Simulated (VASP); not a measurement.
# PdSb₂: crystal structure

PdSb₂, cubic, space group Pa3̄ (No. 205), a = 6.426 Å. Cell and atoms were relaxed with LDA in VASP.

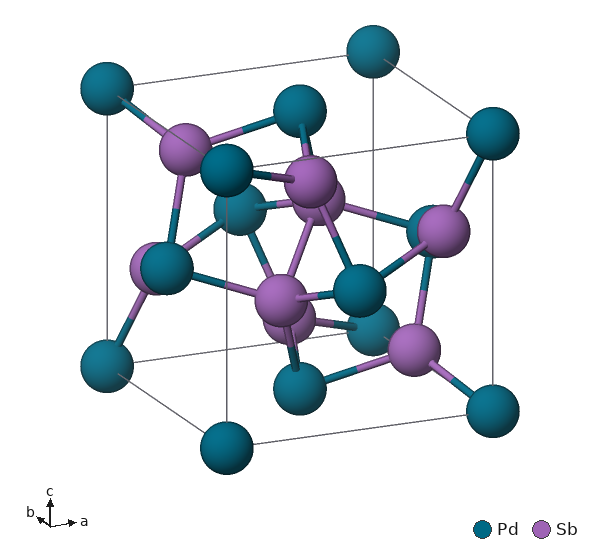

The picture shows more atoms than one cell owns: a corner is shared by eight cells, an edge by four and a face by two. That gives:

```
element        place  drawn  share of each  atoms
     Pd  at a corner      8            1/8      1
     Pd    on a face      6            1/2      3
     Sb       inside      8              1      8
```

So the cell holds 4 Pd and 8 Sb, which is four formula units of PdSb₂.

Its volume is 265.40 Å³ and the atoms in it weigh 1399.76 u, so the density is 1399.76 × 1.6605 / 265.40 = 8.76 g/cm³.

Measured cost: 60 s on 8 MPI ranks of AMD EPYC 9R45 (Zen 5), shared host (VASP, cell relaxation, LDA, Sb2Pd, 12 atoms, k-mesh 4×4×4, cutoff 520 eV).
